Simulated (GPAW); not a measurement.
# The Se K edge of CuSe₂, by direction of the field

CuSe₂ (space group Pnnm, No. 58), a = 5.025 Å, b = 6.194 Å and c = 3.745 Å. Nearest to the absorbing atom are one Se at 2.33 Å and three Cu at 2.56 Å. GPAW gave the spectrum, with LDA and dipole transitions into the empty bands. One of the 24 atoms of the repeated cell carries a core hole, and the excited electron sits in the lowest empty state. The lines are broadened by a Gaussian of 2.33 eV full width that widens to 3.5 eV at 25 eV.

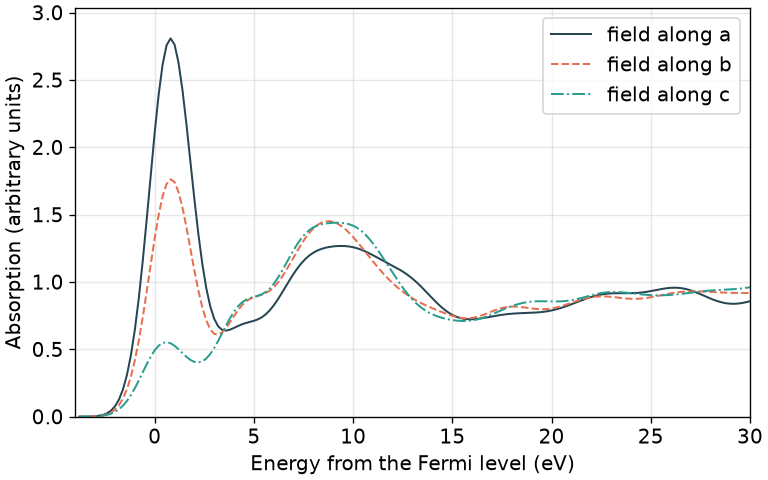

The highest maximum belongs to the field along a, at 0.8 eV; the curve for the field along b peaks at 0.8 eV with 63 % of that height and the curve for the field along c peaks at 9.2 eV with 51 % of that height. Over the first 5 eV the field along a meets 2.5 times the absorption of the field along c. At a K edge the field picks out the empty p states that point along it, so the difference shows how these are oriented. With holes 8.0 Å apart the shape may not be converged with the size of the cell.

Values given without a source come from calculations.

Measured cost of the runs behind these results (GPAW, LDA, CuSe2, cutoff 430 eV), all on 4 MPI ranks of Intel Xeon Platinum 8559C (Emerald Rapids), shared host:

| run | atoms | k-mesh | spectrum's k-mesh | empty bands | core hole | wall time |
| --- | --- | --- | --- | --- | --- | --- |
| SCF | 6 | 5×4×7 | – | – | – | 18 s |
| core-level spectrum | 24 | 3×3×3 | 3×3×3 | 279 | XCH | 10 min |
